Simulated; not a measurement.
# Phonon branches of CaF₂

Fluorite (CaF₂) in the cubic space group Fm3̄m; a = 5.326 Å. The plot shows phonons computed with LDA from displaced atoms in supercells that cover an 8 × 8 × 8 mesh of wavevectors, at the computed lattice constants. The density of states is smoothed a little.

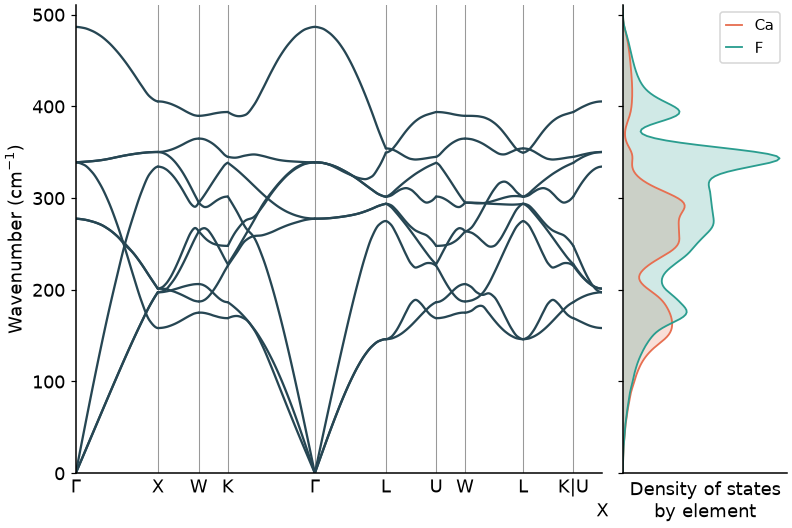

## Read from the plot

1. What do the slopes of the acoustic branches at Γ tell?
2. Which of the acoustic branches coincide along a line from Γ?
3. What is the highest frequency on the path, in cm⁻¹ and in THz?
4. How many atoms does the primitive cell hold, judging by the number of branches?

## Answers

1. The slopes of the acoustic branches next to Γ give speeds of sound towards X of 3.4 km/s for the two transverse waves and 7.3 km/s for the longitudinal one.
2. Along Γ–L, for example, the two lowest branches coincide: they are the transverse acoustic pair, which reaches 146 cm⁻¹ at L.
3. 487 cm⁻¹, which is 14.59 THz.
4. Three: there are 9 branches, three for each atom.

Close to Γ the long-range electric field of the longitudinal optical vibrations matters: towards X the highest mode starts at 487 cm⁻¹, while without that field no zone-centre mode would lie above 339 cm⁻¹.

Run time: 9.3 min on 1 × NVIDIA GB200 with 18 threads of Arm Neoverse V2, shared host (finite-displacement phonons and thermal conductivity, LDA, CaF2, 3 atoms in the unit cell, k-mesh 8×8×8, cutoff 420 eV, q-mesh 8×8×8, third-order supercell 4×4×4, dense mesh 21×21×21).
